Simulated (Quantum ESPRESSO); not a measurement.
# Ca 4s states at the surface of Ca

A free-standing slab of Ca with (110) faces, 8 atomic layers thick. A PBEsol calculation by Quantum ESPRESSO (a plane-wave cutoff of 544 eV and 8 × 10 × 1 k-points). Curves are smoothed (Gaussian, σ = 0.15 eV).

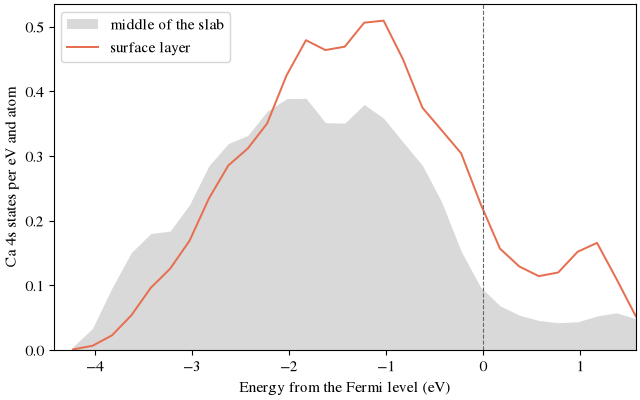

In the range drawn the filled Ca 4s states of a surface atom lie at −1.57 eV on average, those of an atom in the middle of the slab at −1.87 eV. At the Fermi level the surface atom has 0.22 Ca 4s states per eV, the inner one 0.093.

So thin a slab has no true bulk in its middle.

Measured cost of this study's runs, whether or not they are used above (PBEsol, Ca, 8 atoms, k-mesh 8×10×1, cutoff 544.2 eV), all on 4 MPI ranks of Intel Xeon Platinum 8259CL at 2.50GHz (Skylake/Cascade Lake), shared host:

| program | run | wall time |
| --- | --- | --- |
| Quantum ESPRESSO's pw.x | SCF | 8.8 min |
| Quantum ESPRESSO's projwfc.x | projections | 8.7 s |

Each time is that of one step. Some steps read the files of earlier runs, which need not all be listed here.

[This study's Quantum ESPRESSO runs used version 7.5.]
